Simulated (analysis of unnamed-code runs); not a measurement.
# A hopping polaron: hole on O in CeO₂

In CeO₂ (Fm3̄m) one electron was removed, and the hole traps itself on an O atom with the lattice distorted round it. The picture follows the energy (PBEsol+U, 81 atoms) while all atoms move in a straight line from the structure with the hole on one atom to that with it on another, 2.7 Å away, keeping the lowest state found at each point.

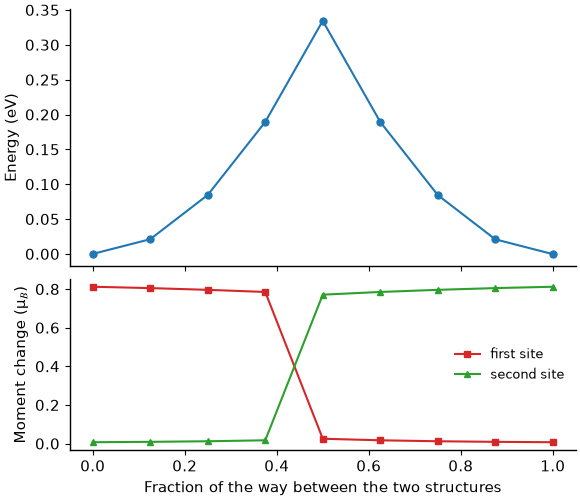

The energy rises to about 0.33 eV, where the state with the hole on the first atom crosses that with it on the second, 0.50 of the way along, and both ends are alike. At the start the hole sits on the first O atom, whose moment differs from that in the host by 0.81 μB; at the end it sits on the second. The straight line between the structures isn't the lowest path, and only a few of its points were run, so this is a rough figure for the barrier. Both the trapping and the barrier depend on the U that was chosen.

Unless a measurement is named, the values are calculated.

Wall times in the study that this comes from, which may hold more runs than are used here (CeO2, 81 atoms, k-mesh 1×1×1, cutoff 420 eV), all on 8 threads of Arm Neoverse V1, shared host:

| run | level | charge | runs | wall time |
| --- | --- | --- | --- | --- |
| relaxation of atoms | PBEsol+U | 0 | 1 | 81 s |
| relaxation of atoms | PBEsol+U, spin-polarised | +1 | 2 | 6.6 to 8.6 min each |
| SCF, from a saved state | PBEsol+U, spin-polarised | +1 | 10 | 56 s to 3.2 min each |
| SCF | PBEsol+U, spin-polarised | +1 | 1 | 1.7 min |

Each time is that of one step. Some steps read the files of earlier runs, which need not all be listed here.
